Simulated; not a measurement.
# Which band structure is which?

WS₂ and WSe₂ in single layers of one structure, both from an LDA calculation by the program. They differ in one element alone, S and Se, which stand in one column of the periodic table. Each panel has its zero at its own valence-band top.

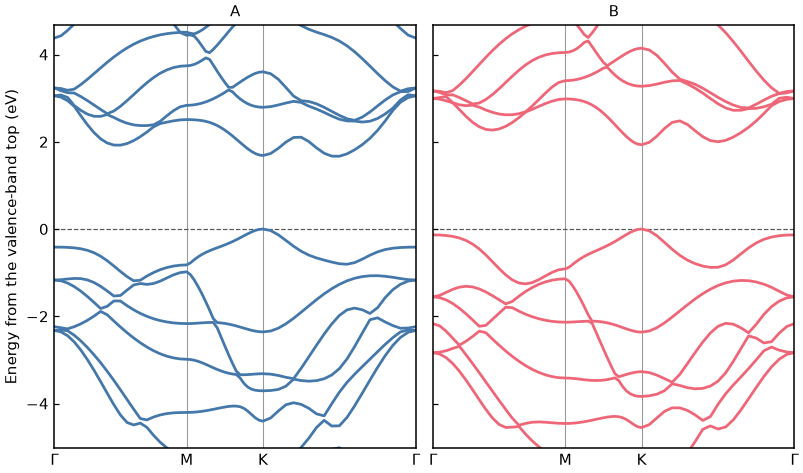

**Which panel shows which compound? The gap falls down the column in these runs.**

A is WSe₂ and B is WS₂.

```
compound  a (Å)  gap on the path (eV)      kind  valence top                               conduction bottom
     WS₂   3.14                  1.93    direct            K                                               K
    WSe₂   3.27                  1.67  indirect            K  between Γ and K (about 50 % of the way from Γ)
```

WS₂ is direct and WSe₂ is indirect. Spin–orbit coupling is left out, which matters most for the heaviest of them.

Run times and hardware (SCF, optical response and bands, LDA, 3 atoms, cutoff 420 eV, dense mesh 21×21×1), on shared hosts:

| formula | k-mesh | hardware | wall time |
| --- | --- | --- | --- |
| WS2 | 10×10×1 | 4 threads of Intel Xeon Platinum 8259CL at 2.50GHz (Skylake/Cascade Lake) | 23 s |
| WSe2 | 9×9×1 | 4 threads of AMD EPYC (Zen 3) | 70 s |
